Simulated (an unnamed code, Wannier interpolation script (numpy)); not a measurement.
# NbRe: Hall response under strain, part 2 of 2

Aim: follow the Hall conductivities of NbRe as the cell is strained.

unnamed code; LDA, plane waves, spinors with spin–orbit coupling; Wannier interpolation.

So far, spin Hall conductivity: step 4 (sums over the zone) -215; step 7 (Berry-phase sums) -224.

## 8. Self-consistent run, the unnamed code

Level of this step: LDA plane-wave DFT on spinors with spin-orbit coupling, PAW potentials (unnamed code).

The cell is changed (volume strain -0.060, counted from the unstrained cell), and the chain is run anew.

The cell differs from the one that the last finished run ended in (a 2.794 → 2.710 Å, b 2.794 → 2.710 Å, c 4.575 → 4.438 Å).

Input file input.yaml:

```yaml
crystal:
  lattice:
    - [1.56082788, -2.21551223, 0.0]
    - [1.56082788, 2.21551223, 0.0]
    - [0.0, 0.0, 4.43781209]
  atoms:
    - { symbol: Nb, position: [0.0, 0.0, 0.0] }
    - { symbol: Re, position: [0.5, 0.5, 0.5] }
kpoints:
  mp_grid: { grid: [8, 8, 5] }
  band_path:
    path:
      - [0.0, 0.0, 0.0]
      - [-0.5, 0.5, 0.0]
      - [-0.3740799852, 0.6259200148, 0.0]
      - [0.3740799852, 0.3740799852, 0.0]
      - [0.0, 0.0, 0.0]
      - [0.0, 0.0, 0.5]
    npoints: 15
scf:
  occupations: { method: fermi_dirac, width: 0.05 }
  n_extra_bands: 26
  max_iter: 120
hamiltonian:
  xc: lda
magnetization:
  noncollinear: true
  spin_orbit: true
output:
  write_bands: true
  eigenvalues: true
checkpoint:
  write: ck
```

Run with:

```
dft run input.yaml --threads 2 --pin off --max-ram 5120MiB --backend cpu --events-out ev --progress --plain --runs-dir out
```

Numbers of over 12 decimals in the logs are rounded to 6 here.

The program printed:

```text
[...]
Crystal: 2 atoms, lattice volume = 30.692 Å³
Basis set: ecut = 420 eV, 609 PW (Γ)
Bands: 54, of which v1, the nominal top of the filled ones, is band 28 counted from 1 (27 counted from 0)
Symmetry: 8 space group operations + 8 with time reversal
[...]
k-points: 63 of 320
Projection manifold: j_resolved (fully-relativistic pseudo-atomic orbitals)
[...]
k-point 0: bands = [... 24 lower, 20.9567, 20.9567, 21.3713, 21.3713, 23.5541, 23.5541, 23.7302, 23.7302, ... 22 higher]
  k-point 1: bands = [... 24 lower, 21.0602, 21.0602, 21.4024, 21.4024, 22.3985, 22.3985, 23.4155, 23.4155, ... 22 higher]
  k-point 2: bands = [... 24 lower, 20.6951, 20.6951, 21.1887, 21.1887, 22.4370, 22.4370, 22.8450, 22.8450, ... 22 higher]
  k-point 62: bands = [... 24 lower, 20.3848, 20.3848, 21.9844, 21.9844, 23.0310, 23.0310, 23.9491, 23.9491, ... 22 higher]
[key lines of the parts left out:]
SCF converged after 8 iterations
Magnetization: |M| = 0.0000 μB,  M = (+0.0000, +0.0000, +0.0000) μB
Free energy (F): -15077.346326 eV
Fermi energy:    22.336386 eV
```

Run time: 14 s. Hardware: 2 threads of Arm Neoverse V2, shared host; peak memory 0.51 GiB.

Numbers from this step:

```
Fermi energy : 22.34 eV
```

The run, held to time reversal, converged; its Fermi energy lies at 22.34 eV on this program's zero.

## 9. Overlaps and projections

The Wannier step is made anew for this run.

Trial orbitals: Nb 5s, Nb 5p, Nb 4d, Re 6s, Re 6p and Re 5d (36 spinor functions). The windows are counted from the Fermi energy of the run before: outer to 40.3 eV above it, frozen to 3.0 eV.

input.yaml, the sections that differ from step 8:

```yaml
kpoints:
  mp_grid: { grid: [8, 8, 5] }
checkpoint:
  read: ck
output:
  wannier:
    kmesh: [5, 5, 3]
    projections:
      - { species: Nb, l: s, shell: 5 }
      - { species: Nb, l: p, shell: 5 }
      - { species: Nb, l: d, shell: 4 }
      - { species: Re, l: s, shell: 6 }
      - { species: Re, l: p, shell: 6 }
      - { species: Re, l: d, shell: 5 }
    seedname: w
    disentanglement: { window: [13.34, 62.62], frozen_window: [13.34, 25.34] }
# crystal, scf, hamiltonian, magnetization: as in step 8
```

The program printed:

```text
[...]
Crystal: 2 atoms, lattice volume = 30.692 Å³
Basis set: ecut = 420 eV, 609 PW (Γ)
Bands: 54, of which v1, the nominal top of the filled ones, is band 28 counted from 1 (27 counted from 0)
Symmetry: 8 space group operations + 8 with time reversal
[...]
k-points: 63 of 320
Projection manifold: j_resolved (fully-relativistic pseudo-atomic orbitals)
[...]
k-point 0: bands = [... 24 lower, 20.9567, 20.9567, 21.3713, 21.3713, 23.5540, 23.5540, 23.7302, 23.7302, ... 22 higher]
  k-point 1: bands = [... 24 lower, 21.0602, 21.0602, 21.4024, 21.4024, 22.3985, 22.3985, 23.4155, 23.4155, ... 22 higher]
  k-point 2: bands = [... 24 lower, 20.6952, 20.6952, 21.1887, 21.1887, 22.4370, 22.4370, 22.8449, 22.8449, ... 22 higher]
  k-point 62: bands = [... 24 lower, 20.3848, 20.3848, 21.9844, 21.9844, 23.0310, 23.0310, 23.9491, 23.9491, ... 22 higher]
[key lines of the parts left out:]
SCF converged after 2 iterations
Magnetization: |M| = 0.0000 μB,  M = (+0.0000, +0.0000, +0.0000) μB
Free energy (F): -15077.346326 eV
Fermi energy:    22.336397 eV
```

The job ended after 37 s (2 threads; peak memory 0.76 GiB; 70 s of CPU time).

The run wrote the overlaps, projections and energies for the next step.

## 10. Sums over the zone

The script again builds its own model from the overlaps and sums it.

Input file berry.in:

```
seed = w
model = projections
fermi_energy = 22.33639
temperature = 300
threads = 2
electrons = 12
meshes = 15 15 9  30 30 18  50 50 30
reduce_mesh = true
outer_window = 13.34 62.52
frozen_window = 13.34 25.34
subspace_iterations = 15
spread_steps = 150
start = atomic
broadening = 0.2
bands_file = bands.tsv
path = 0 0 0  -0.5 0.5 0  -0.37407999 0.62592001 0  0.37407999 0.37407999 0  0 0 0  0 0 0.5
check_window = 1.5
```

Run with:

```
python berry.py berry.in
```

The program printed:

```text
Wannier interpolation of Berry-phase quantities

 bands 88, functions 36, k-points 75 (5 5 3), neighbours 8
 states in the outer window: 66 to 70; frozen: 16 to 20
 subspace: Omega_I = 33.0859 A^2 after 15 iterations; least singular value of the projections 3.23e-02; spread descent 150 steps; share on the trial orbitals 0.9850
 total spread 39.5564 A^2
   n      centre (A)                     spread (A^2)
   1   -0.8468   -0.0022    0.0008     1.2260
   2    0.8475    0.0017   -0.0009     1.2255
   3    0.0000    0.6102    0.6117     1.2070
   4   -0.0005   -0.6088   -0.6120     1.2055
   5    0.8477   -0.0012    0.0006     1.2288
   6   -0.8477    0.0019   -0.0006     1.2291
[...]
sums are averaged over 16 operations of the point group (8 with time reversal)
 Fermi level of the model for 12 electrons at 300 K: 22.3651 eV (+29 meV from the typed one)

 bands on the path within 1.5 eV of the Fermi level: miss against the run's own, r.m.s. 34.9 meV, largest 165 meV (786 levels)
 model ready after 21 s

 anomalous Hall conductivity at the Fermi level (S/cm)
   mesh            T = 0: yz          zx          xy    |  T: yz          zx          xy       seconds   points summed
   15   15    9          0.0         0.0         0.0  |         0.0         0.0         0.0       2.9      2025
   30   30   18          0.0         0.0         0.0  |         0.0         0.0         0.0       6.0      3900
   50   50   30          0.0         0.0         0.0  |         0.0         0.0         0.0      17.9     13950
 mesh 15 15 9: spin Hall z:xy x:yz y:zx    -184.5    -397.3    -336.4; orbital    4854.2    4129.1    5921.8; Nernst   0.000   0.000   0.000
 mesh 30 30 18: spin Hall z:xy x:yz y:zx    -177.5    -375.3    -312.1; orbital    4843.7    4038.4    5903.8; Nernst   0.000   0.000   0.000
 mesh 50 50 30: spin Hall z:xy x:yz y:zx    -176.8    -366.7    -293.5; orbital    4847.4    4032.4    5932.8; Nernst   0.000   0.000   0.000
 largest part removed by the averaging on the shifted mesh 15 15 9 (noise of model and mesh): ahc 4, shc 50, ohc 148

 at the Fermi level, T = 300 K: states below 12.003, density of states 1.106 /eV a cell
[...]
plasma energies xx yy zz (eV):    7.233    7.452    7.911
[...]
spin Hall conductivity ((hbar/e) S/cm); rows current, columns field
   x         0.0        0.0        0.0
             0.0        0.0     -366.7
             0.0      325.2        0.0
   y         0.0        0.0      378.6
             0.0        0.0        0.0
          -293.5        0.0        0.0
   z         0.0     -176.8        0.0
           259.1        0.0        0.0
             0.0        0.0        0.0
 orbital (atom-centred) Hall conductivity ((hbar/e) S/cm); rows current, columns field
   x         0.0        0.0        0.0
             0.0        0.0     4032.4
             0.0    -5814.5        0.0
   y         0.0        0.0    -5177.5
             0.0        0.0        0.0
          5932.8        0.0        0.0
   z         0.0     4847.4        0.0
         -5351.1        0.0        0.0
             0.0        0.0        0.0
[...]
done after 47 s
```

Elapsed: 48 s, on 2 threads; peak memory 0.43 GiB; 77 s of CPU time.

Counting electrons on the dense mesh moves the Fermi energy by +29 meV from the typed one; the mesh and smearing of the self-consistent run and the miss of the model all enter. All sums of the script use the moved value.

The model follows the run's bands within 1.5 eV of the Fermi energy to 35 meV r.m.s. and 165 meV at worst, inside the 50 and 400 meV that were set as limits.

On the meshes from coarse to fine the spin Hall component z:xy at 300 K reads -184, -178 and -177 (hbar/e) S/cm. The last step changes it by under 1 %, so at the Fermi energy the sum has settled for this model.

## 11. The runs together

| run | spin Hall conductivity ((hbar/e) S/cm) | miss along the path near the Fermi energy, r.m.s. (eV) | core-minutes |
| --- | --- | --- | --- |
| unstrained | -215 | 0.0316 | 3.8 |
| volume strain +0.030 | -224 | 0.0303 | 3.2 |
| volume strain -0.060 | -177 | 0.0349 | 3.3 |

The runs together, line y:zx. Table of spin Hall conductivity, y:zx by shift of the Fermi energy, zero at the neutral filling; values in (hbar/e) S/cm:

| shift of the Fermi energy (eV) | unstrained | volume strain +0.030 | volume strain -0.060 |
| --- | --- | --- | --- |
| -1.4 | -485 | -352 | -493 |
| -1.2 | -511 | -527 | -635 |
| -1.0 | -741 | -697 | -796 |
| -0.8 | -774 | -777 | -617 |
| -0.6 | -466 | -484 | -267 |
| -0.4 | -284 | -316 | -237 |
| -0.2 | -311 | -323 | -288 |
| 0.0 | -294 | -305 | -294 |
| 0.2 | -322 | -319 | -330 |
| 0.4 | -342 | -335 | -356 |
| 0.6 | -189 | -172 | -214 |
| 0.8 | -64.2 | -43.2 | -101 |
| 1.0 | 101 | 170 | 1.7 |
| 1.2 | 484 | 535 | 314 |
| 1.4 | 503 | 494 | 514 |

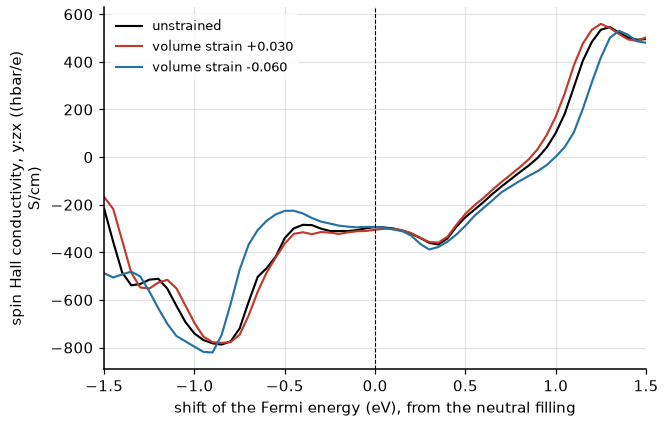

Spin Hall conductivity, y:zx against shift of the Fermi energy.

The three components z:xy, x:yz and y:zx, in (ħ/e) S/cm:

| run | z:xy | x:yz | y:zx |
| --- | --- | --- | --- |
| unstrained | -215 | -382 | -294 |
| volume strain +0.030 | -224 | -395 | -305 |
| volume strain -0.060 | -177 | -367 | -294 |

## 12. What came out

* spin Hall conductivity z:xy, unstrained: -215 (hbar/e) S/cm
* spin Hall conductivity z:xy, volume strain +0.030: -224 (hbar/e) S/cm
* spin Hall conductivity z:xy, volume strain -0.060: -177 (hbar/e) S/cm

The component that moves most, z:xy, spans -224 to -177 (ħ/e) S/cm over the 3 runs whose values stand. Atoms moved with the cell and were not relaxed. The key l_leaves_out is set in some of the runs alone, so the orbital Hall values in their logs rest on different operators. Some of the Wannier steps also ran the program's own minimisation, which adds to their cost and isn't used in the sums. Only the intrinsic part is computed; wherever there are carriers, scattering adds side-jump and skew parts of either sign. The cell comes from a database of computed structures and need not be a phase that has been made.

[Logs and program files are shortened in this print: banners, set-up blocks, solver, clock and traceback lines can be left out without a mark of their own.]

[Logs are printed without paths, hosts, clocks, repeated set-up lines and the standing remarks that a program may print on its own settings, such as how far it seeks lower states.]

[Hosts, paths, dates, database ids (printed as entryN), source tags and the programs' standing remarks are cut or masked in the printed files.]

[Where a cell is said to come from a database of computed structures, the database is the Materials Project.]

[Lattice constants of own cells that a recipe calls measured were typed without a cited source.]
